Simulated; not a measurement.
# How the atoms sit in LaAuSb₂

LaAuSb₂ (space group P4/nmm, No. 129), a = 4.430 Å and c = 10.308 Å. Cell and atoms were relaxed with PBEsol.

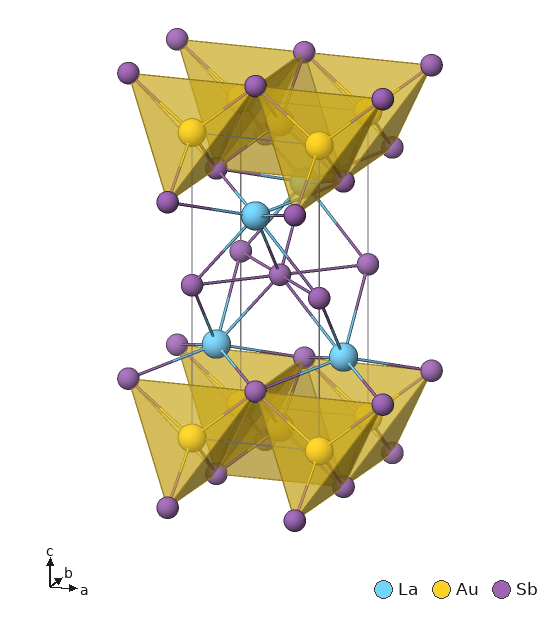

The Au atoms sit inside the shaded polyhedra. Thin lines mark the conventional cell. Atoms beyond the cell are drawn where they complete the neighbours of those inside.

Around each La lie eight Sb, four at 3.24 Å and four at 3.38 Å. Around each Au lie four Sb, at the corners of a distorted tetrahedron, 2.84 Å away. The AuSb₄ tetrahedra share edges and corners with one another. Taken together, the bonds run through the whole crystal in three dimensions.

The conventional cell holds 2 formula units in 202.3 Å³, which makes a density of 9.51 g/cm³.

Measured cost: 48 s on 8 threads of Arm Neoverse V1, shared host (cell relaxation, PBEsol, LaSb2Au, 8 atoms, k-mesh 10×10×4, cutoff 420 eV).
